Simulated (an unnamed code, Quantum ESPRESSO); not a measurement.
## Tb: heat capacity C_V against temperature, fitted and tested on a withheld row

System: Tb, 2 Tb in the cell, space group P6_3/mmc. Cell as run: a = 3.595, b = 3.595, c = 5.641 Å, angles 90.0, 90.0, 120.0°, 2 atoms.

Method: DFT PBE, scalar-relativistic, plane waves, PseudoDojo norm-conserving, 4f in core pseudopotentials (Quantum ESPRESSO 7.5). Settings shared by all rows: cutoff 42 Ry, 12×12×6 k-mesh, Marzari-Vanderbilt occupations, smearing width 0.02 Ry, 3×3×2 q-mesh, acoustic sum rule “crystal”, DOS mesh 14×14×8. The files freeze the 4f shell of Tb into the core, so its moment is left out. λ is 0.80 by Gaussian broadening on the dense mesh and 0.83 by the unnamed code's sums without a broadening; neither is converged in the meshes. These are harmonic frequencies at zero temperature: anharmonic shifts and linewidths and thermal expansion are left out. Spin-orbit coupling is left out, which can matter for the heavy elements here. The 4f electrons are frozen in the core as for a trivalent ion, so their moments and any magnetic order are left out. The relaxation ran at 42 Ry, under the 50 Ry recommended for these files; the stress of so short a basis can leave the cell about one per cent too small. The cutoff lies under the value recommended for these files.

Harmonic thermodynamic functions per atom, summed over the density of states scaled to three modes an atom; melting is ignored.

The table, with one value held back:

```tsv
temperature (K)	heat capacity C_V (J/mol-atom/K)
0	0.00
50	16.72
100	22.39
200	?
300	24.64
400	24.77
500	24.83
600	24.87
700	24.89
800	24.90
900	24.91
1000	24.92
```

What heat capacity C_V should the row at temperature = 200 K hold? Fit a suitable law to the other rows.

**Law.** At high temperature the harmonic heat capacity approaches 3R as C_V = 3R (1 − Θ²/20T² + b/T⁴), a parabola in 1/T², with Θ the second-moment Debye temperature. Only rows above 0.85 × 3R are used. In symbols, C_V = c0 + c1 w + c2 w², w = 10⁴/T², with heat capacity C_V in J/mol-atom/K.

**Fit.** Least squares on 9 rows gives c0 = 24.9452, c1 = -2.7886 and c2 = 0.23346.

```tsv
temperature (K)	w	computed	fit	computed − fit
100	1	22.39	22.390	0.000
300	0.11111	24.64	24.638	0.002
400	0.0625	24.77	24.772	-0.002
500	0.04	24.83	24.834	-0.004
600	0.027778	24.87	24.868	0.002
700	0.020408	24.89	24.888	0.002
800	0.015625	24.90	24.902	-0.002
900	0.012346	24.91	24.911	-0.001
1000	0.01	24.92	24.917	0.003
```

The intercept, 24.95, stands against 3R = 24.94 J/(mol K). From the linear term, Θ = √(−20 × 10⁴ c1 / c0) = 150 K.

**Prediction.** At temperature = 200 K, w = 0.25, so the law predicts 24.263 J/mol-atom/K. The computed value is 24.27 J/mol-atom/K, within one unit of its last digit of the prediction. The row lies between fitted rows, so this is an interpolation. The miss is of the size of the rounding of the printed values.

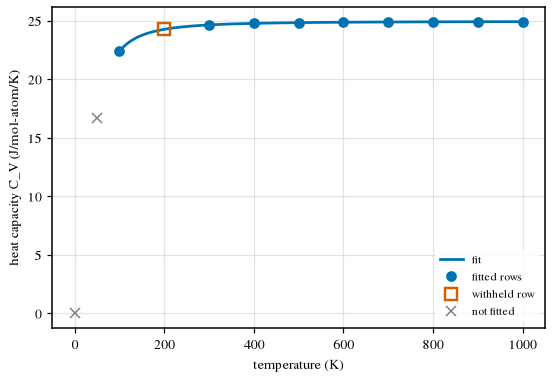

The rows, the fitted law and the withheld row.

Measured cost of this study's runs, whether or not they are used above (PBE, Tb, 2 atoms, k-mesh 12×12×6, cutoff 42 Ry, q-mesh 3×3×2), on shared hosts:

| program | run | hardware | wall time |
| --- | --- | --- | --- |
| Quantum ESPRESSO's ph.x | phonons by linear response | 8 MPI ranks of Intel Xeon at 2.70GHz | 28 min |
| Quantum ESPRESSO's matdyn.x | phonon density of states, Eliashberg function | 1 thread of Intel Xeon at 2.70GHz | 12 s |

Each time is that of one step. Some steps read the files of earlier runs, which need not all be listed here.

[Host names and launcher messages were left out of these logs when they were recorded.]

[Logs are printed without paths, hosts, clocks, repeated set-up lines and the standing remarks that a program may print on its own settings, such as how far it seeks lower states.]

[Hosts, paths, dates, database ids (printed as entryN), source tags and the programs' standing remarks are cut or masked in the printed files.]
